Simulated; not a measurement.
Single-point calculation of Al12H

The run: single-point calculation of Al12H (slab, 13 atoms in the cell). Method and program: DFT, PBE, plane waves, PAW, no spin polarisation (unnamed code).

The structure derives from an entry of the Crystallography Open Database. Figures and captions count atoms from 1; the log counts them from 0 in places.

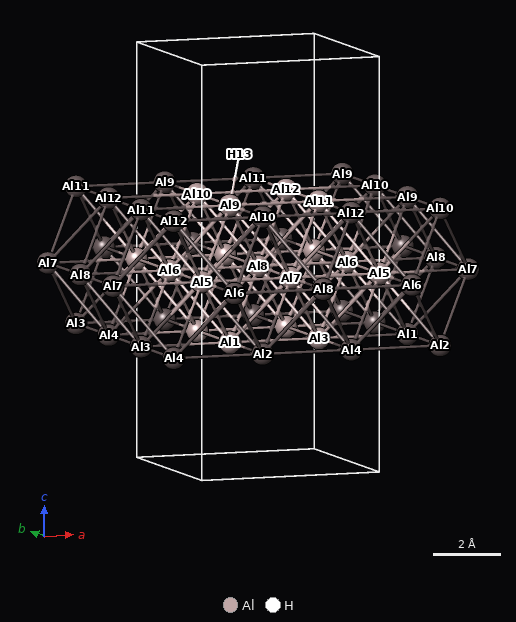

*The structure as given in the input (ball-and-stick view of the cell of the calculation, with the vacuum cut short, seen slightly off an axis; neighbours outside the cell are drawn fainter; atoms are numbered from 1 in the order of the input).*

The input:
```yaml
crystal:
  lattice:
    - [5.7135165837, 0.0, 0.0]
    - [0.0, 5.7135165837, 0.0]
    - [0.0, 0.0, 19.6746954375]
  atoms:
    - { symbol: Al, position: [0.25, 0.25, 0.203306832] }
    - { symbol: Al, position: [0.25, 0.75, 0.203306832] }
    - { symbol: Al, position: [0.75, 0.25, 0.203306832] }
    - { symbol: Al, position: [0.75, 0.75, 0.203306832] }
    - { symbol: Al, position: [0.0, 0.0, 0.3092728611] }
    - { symbol: Al, position: [0.0, 0.5, 0.3092728611] }
    - { symbol: Al, position: [0.5, 0.0, 0.3092728611] }
    - { symbol: Al, position: [0.5, 0.5, 0.3092728611] }
    - { symbol: Al, position: [0.25, 0.25, 0.415492858] }
    - { symbol: Al, position: [0.25, 0.75, 0.415492858] }
    - { symbol: Al, position: [0.75, 0.25, 0.415492858] }
    - { symbol: Al, position: [0.75, 0.75, 0.415492858] }
    - { symbol: H, position: [0.3333333333, 0.3333333333, 0.4906281456] }
kpoints:
  mp_grid: { grid: [5, 5, 1] }
hamiltonian:
  xc: pbe
  pseudopotentials: { kind: paw, source: jth }
scf:
  occupations: { method: gaussian, width: 0.3 }
output:
  forces: true
  eigenvalues: true
efield:
  axis: 3
  dipole_correction: true
  ramp_width: 0.04
```

Machine: 1 thread of Arm Neoverse V2, 24 GiB of memory available, shared host.

Command:
```bash
dft run input.yaml --threads 1 --pin off --max-ram 3072MiB --backend cpu --events-out ev --progress --plain --runs-dir out
```

Log:
```
Warning: [file] the checks of this Al dataset prove no rule for summing its radial tables, as where they were carried onto another mesh than they were made on, and Gregory's rule is taken, under which a leading mesh point left out moves its sums only by what lay on the interval it spanned. That does not make them correct, and they differ from Quantum ESPRESSO's on this file; a re-export a fraction of a mesh step off can move them. hamiltonian.pseudopotentials.radial_quadrature: simpson_from_first_knot sums it by `pw.x`'s rule; on a PAW file no value gives `pw.x`'s numbers. What more to know: hamiltonian.pseudopotentials.radial_quadrature, in the input reference
Warning: [file] the checks of this H dataset prove no rule for summing its radial tables, as where they were carried onto another mesh than they were made on, and Gregory's rule is taken, under which a leading mesh point left out moves its sums only by what lay on the interval it spanned. That does not make them correct, and they differ from Quantum ESPRESSO's on this file; a re-export a fraction of a mesh step off can move them. hamiltonian.pseudopotentials.radial_quadrature: simpson_from_first_knot sums it by `pw.x`'s rule; on a PAW file no value gives `pw.x`'s numbers. What more to know: hamiltonian.pseudopotentials.radial_quadrature, in the input reference
Engine: dft, aarch64-unknown-linux-gnu
Pseudopotentials: kind: paw
Pseudopotential: Al, paw, valence charge 3, recommended cutoff 570 eV (normal), Al.paw
Pseudopotential: H, paw, valence charge 1, recommended cutoff 630 eV (normal), H.paw
Functional definition: PBE
  parameter kappa = 0.804
  parameter beta = 0.06672455060314922
  exchange = pbe_x(kappa = kappa, mu = beta*pi^2/3)
  correlation = pbe_c(beta = beta)
Crystal: 13 atoms, lattice volume = 642.266 Å³
Basis set: ecut = 630 eV, 23013 PW (Γ), exchange–correlation on 96×96×324 points (8 copies of the dense FFT grid, shifted against one another)
Bands: 32, of which v1, the nominal top of the filled ones, is band 19 counted from 1 (18 counted from 0)
Symmetry: 2 space group operations
Space group: Cm (ITA 8), of the structure as read, at distance tolerance 8.6e-5 Å
k-points: 9 of 25 (time reversal used)
Non-local potential: Al, projectors of the file, l = 0: 2, l = 1: 2
Non-local potential: H, projectors of the file, l = 0: 2, l = 1: 1
PAW form: soft (Blöchl's): semilocal exchange-correlation on the pseudo side does not see the compensation charge
PAW one-centre angular grid: Al, 110 points (default); XC on 64 Gauss nodes
PAW one-centre angular grid: H, 110 points (default); XC on 64 Gauss nodes
Initial density: superposition of atomic densities (neutral atoms: chi_scale 0, normalization atom)
Initial wavefunctions: pseudopotential atomic-orbital guess
Functional: x = pbe(κ = 0.804, μ = 0.2195149727645171), c = pbe(β = 0.06672455060314922)
SCF iter   1: F=—  HF=-6462.932296 eV  |F-HF|=—  |Δ(HF+E_count)|=         —  Δρ=1.88e-2  dr2=8.14e0  ethr=3.10e-3  p=-0.000 e·Å  D=-4.53e-8 V/Å  ΔV_dip=0.00 eV  dr2_dipole=1.89e-1  V_vac-E_F(+/−)=6.21/6.21 eV  ⟨swp⟩=9.7  Hψ=2520  notcnv=0
efield: sawtooth ramp at fractional position 0.8270 (placed from the atoms, in the widest stretch of the axis that holds none; the zero of the levels goes with the place), width 0.0400; the density the first Hamiltonian is built on has a dipole p = -0.000 e·Å; the dipole correction subtracts the counter field D = -4.53e-8 V/Å, which shifts the + side's vacuum level by +0.00 eV against the − side's; the planar-averaged density in the ramp window peaks in size at 6.9e-8 e/Å³
preconditioner: auto → LDOS  [metal: Δε(μ)=0.066 eV  Ē_g=6.308 eV  σ=0.300 eV  W_gap=0.12  n_scr=66 (ndim 8)  ℏωp=8.9 eV  f_vac=0.499  D(μ)=5.50/eV (n_scr^D=18)  β→1.0]
SCF iter   2: F=—  HF=-6461.235585 eV  |F-HF|=—  |Δ(HF+E_count)|=    1.70e0  Δρ=4.22e-3  dr2=1.49e-1  ethr=3.10e-3  p=-0.052 e·Å  D=-1.48e-2 V/Å  ΔV_dip=0.29 eV  dr2_dipole=9.46e-3  V_vac-E_F(+/−)=4.76/4.47 eV  ⟨swp⟩=3.2  Hψ=657  notcnv=0  defer=19
SCF iter   3: F=—  HF=-6461.258540 eV  |F-HF|=—  |Δ(HF+E_count)|=   2.30e-2  Δρ=5.85e-4  dr2=6.05e-3  ethr=4.02e-4  p=-0.038 e·Å  D=-1.06e-2 V/Å  ΔV_dip=0.21 eV  dr2_dipole=8.27e-4  V_vac-E_F(+/−)=4.61/4.40 eV  ⟨swp⟩=2.4  Hψ=458  notcnv=0  defer=19
SCF iter   4: F=—  HF=-6461.258761 eV  |F-HF|=—  |Δ(HF+E_count)|=   2.22e-4  Δρ=1.28e-4  dr2=3.69e-4  ethr=1.63e-5  p=-0.041 e·Å  D=-1.16e-2 V/Å  ΔV_dip=0.23 eV  dr2_dipole=5.12e-5  V_vac-E_F(+/−)=4.58/4.36 eV  ⟨swp⟩=2.4  Hψ=504  notcnv=0  defer=19
SCF iter   5: F=—  HF=-6461.258767 eV  |F-HF|=—  |Δ(HF+E_count)|=   5.27e-6  Δρ=2.82e-5  dr2=1.60e-5  ethr=9.98e-7  p=-0.040 e·Å  D=-1.13e-2 V/Å  ΔV_dip=0.22 eV  dr2_dipole=8.66e-7  V_vac-E_F(+/−)=4.58/4.36 eV  ⟨swp⟩=2.6  Hψ=494  notcnv=0  defer=19
SCF iter   6: F=—  HF=-6461.258856 eV  |F-HF|=—  |Δ(HF+E_count)|=   8.99e-5  Δρ=6.31e-6  dr2=6.97e-7  ethr=4.33e-8  p=-0.040 e·Å  D=-1.13e-2 V/Å  ΔV_dip=0.22 eV  dr2_dipole=9.27e-8  V_vac-E_F(+/−)=4.58/4.36 eV  ⟨swp⟩=2.9  Hψ=556  notcnv=0  defer=19
SCF iter   7: F=-6461.258857 eV  HF=-6461.258857 eV  |F-HF|=1.88e-8  |Δ(HF+E_count)|=   3.18e-7  Δρ=1.57e-6  dr2=5.30e-8  ethr=2.70e-10  p=-0.040 e·Å  D=-1.14e-2 V/Å  ΔV_dip=0.22 eV  dr2_dipole=3.82e-10  V_vac-E_F(+/−)=4.58/4.36 eV  ⟨swp⟩=25.7  Hψ=2668  notcnv=0
SCF 1 converged in 7 iterations: F = -6461.258857 eV  dr2 = 5.30e-8
  greatest PAW one-centre occupation: 0.228 electrons in one spin orbital (limit 2), on the Al atom at site 10 (counted from 0), in its partial waves of l = 0
SCF converged after 7 iterations
Free energy (F): -6461.258857 eV
Harris-Foulkes:  -6461.258857 eV  (|F-HF|=1.88e-8)
Internal energy: -6461.085505 eV  (E = F + TS)
E sigma→0 (E₀):  -6461.172181 eV
Entropy (-TS):   -0.173352 eV (-13.335 meV/atom)
Fermi energy:    -0.542746 eV
Dipole field:    D = -0.011370 V/Å  (p = -0.040356 e·Å, saw-weighted, corrected)
Work function:   Φ+ = 4.5791 eV   Φ− = 4.3554 eV
Levels:          The Fermi level and band energies are counted from a zero that moves with the ramp; work functions are not
--- Per-component energies (eV) ---
  E_band       = -166.007669
  E_kinetic    = 262.684934
  E_local      = -5557.361750  (includes V_loc(G=0)·N_el)
  E_nonlocal   = 183.987816
  E_hartree    = 2665.497543
  E_xc         = -346.222554
  E_vxc        = -355.127440  (∫ρ·V_xc dr)
  E_paw        = -5733.641502  (= ΣΔE_a)
  E_vpaw       = -30.909999  (= ΣTr[D̂ρ^β])
  E_aug_tail   = 0.000090  (compensation charges beyond the density's cutoff)
  E_efield     = 0.000229  (sawtooth field / dipole correction)
  E_vefield    = -0.270281  (∫n·V_field dr)
  E_ewald      = 2063.969688
  E_smearing   = -0.173352  (= −TS)
  E_closure    = 0.000000  (closes the sum)
  Σ components = -6461.258857   (vs F -6461.258857, Δ=0.00e0)
--- Forces (eV/Å), atoms counted from 1 ---
  atom   1  Al     0.00766453     0.00766453     0.07517700
  atom   2  Al    -0.03412042    -0.05613271     0.03562929
  atom   3  Al    -0.05613271    -0.03412042     0.03562929
  atom   4  Al     0.01044086     0.01044086    -0.13348787
  atom   5  Al    -0.05997487    -0.05997487     0.01178056
  atom   6  Al     0.06729256     0.05911978     0.09116139
  atom   7  Al     0.05911978     0.06729256     0.09116139
  atom   8  Al    -0.01317665    -0.01317665     0.15984754
  atom   9  Al    -0.19172575    -0.19172575    -0.27307467
  atom  10  Al    -0.06627738     0.15012221    -0.09598073
  atom  11  Al     0.15012221    -0.06627738    -0.09598073
  atom  12  Al     0.06564458     0.06564458     0.05598246
  atom  13  H      0.06112151     0.06112151     0.04215362
  max |Σ_I F_I| component: 1.73e-6 eV/Å
--- Band table (eV; the first three rows and the last of 9) ---
  k-point 0: bands = ["-10.7253", "-8.6846", "-6.4260", "-6.3333", "-6.2188", "-6.2107", "-5.8141", "-4.6549", "-4.3197", "-4.1376", "-4.1150", "-3.3169", "-2.5485", "-2.5435", "-1.9686", "-1.4296", "-1.3288", "-0.9853", "-0.8216", "-0.6404", "-0.5998", "-0.5981", "-0.0192", "0.9314", "0.9630", "1.3395", "1.3724", "2.1566", "2.3575", "2.4193", "2.4695", "2.8637"]
  k-point 1: bands = ["-10.5450", "-8.5102", "-7.8656", "-6.2410", "-6.0506", "-5.9469", "-5.5336", "-4.4409", "-4.2954", "-3.9731", "-3.6598", "-3.5202", "-3.3922", "-2.4980", "-2.3076", "-1.7322", "-1.5280", "-1.4376", "-0.6625", "-0.2858", "0.0632", "0.2948", "0.5693", "0.9666", "1.3232", "1.5294", "1.7452", "2.0590", "2.1751", "2.5262", "3.0942", "3.1686"]
  k-point 2: bands = ["-10.0059", "-9.1110", "-7.9852", "-7.0982", "-5.7073", "-5.5243", "-5.2765", "-4.7626", "-4.6516", "-4.1974", "-3.6553", "-3.4620", "-2.9824", "-2.6451", "-2.4220", "-2.1091", "-1.3753", "-0.8145", "-0.2230", "-0.0215", "0.0371", "0.3650", "0.6866", "1.0644", "2.0556", "2.2071", "2.3561", "2.4123", "2.4608", "2.7549", "3.0520", "3.2925"]
  k-point 8: bands = ["-9.2902", "-8.4130", "-8.3883", "-7.5242", "-7.2852", "-6.4996", "-6.3060", "-5.5391", "-4.6506", "-3.6337", "-3.1274", "-2.5247", "-1.7795", "-1.5126", "-1.4778", "-1.2110", "-0.7489", "-0.2783", "0.2140", "0.3220", "0.4573", "0.5362", "0.5545", "0.7183", "1.5916", "1.9835", "2.1651", "2.2776", "2.4002", "2.4508", "3.0635", "3.3195"]
```

Summary:

| quantity | value |
| --- | --- |
| outcome | converged |
| electrons treated | 37 |
| free energy | −6461.2589 eV |
| Fermi energy | −0.543 eV |
| gap on the k-point mesh | none (metallic) |
| largest force (length of the vector) | 0.385 eV/Å |
| wall time | 24 s |
| peak memory | 0.82 GiB |

Notes:

Settings chosen away from the usual ones: hamiltonian.pseudopotentials set to {"kind": "paw", "source": "jth"}; scf.occupations.width set to 0.3 (from 0.1); basis.ecutwfc removed. These settings are looser than, or depart from, a standard set-up, so the numbers are not reference values for this system.
